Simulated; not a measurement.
# Atoms in SnSb

SnSb in the tetragonal space group I4̄m2, a = 5.941 Å and c = 3.139 Å. This is the relaxed structure, by PBEsol.

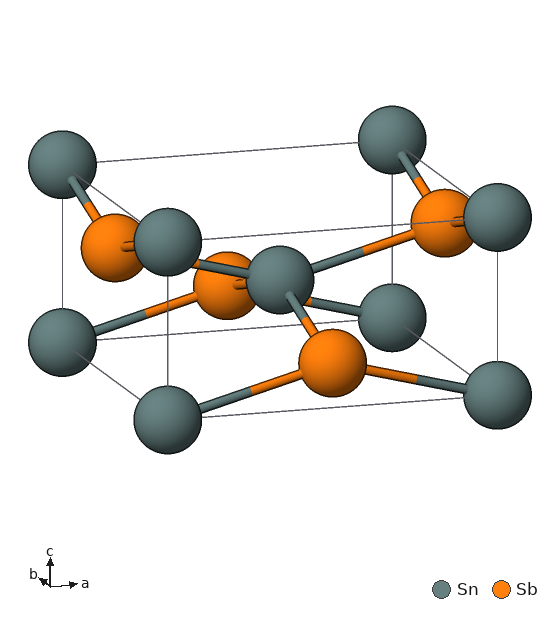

An atom on a face belongs half to this cell, one on an edge a quarter and one at a corner an eighth, since the neighbouring cells share it. That gives:

```
element        place  drawn  share of each  atoms
     Sn  at a corner      8            1/8      1
     Sn       inside      1              1      1
     Sb    on a face      4            1/2      2
```

So the cell holds 2 Sn and 2 Sb, which is two formula units of SnSb.

Its volume is 110.81 Å³ and the atoms in it weigh 480.94 u, so the density is 480.94 × 1.6605 / 110.81 = 7.21 g/cm³.

The structure is taken as given: this run doesn't tell whether it is the form that the compound takes at room conditions.

The run (cell relaxation, PBEsol, SnSb, 2 atoms, k-mesh 16×16×16, cutoff 420 eV) took 56 s on 4 threads of Arm Neoverse V1, shared host.
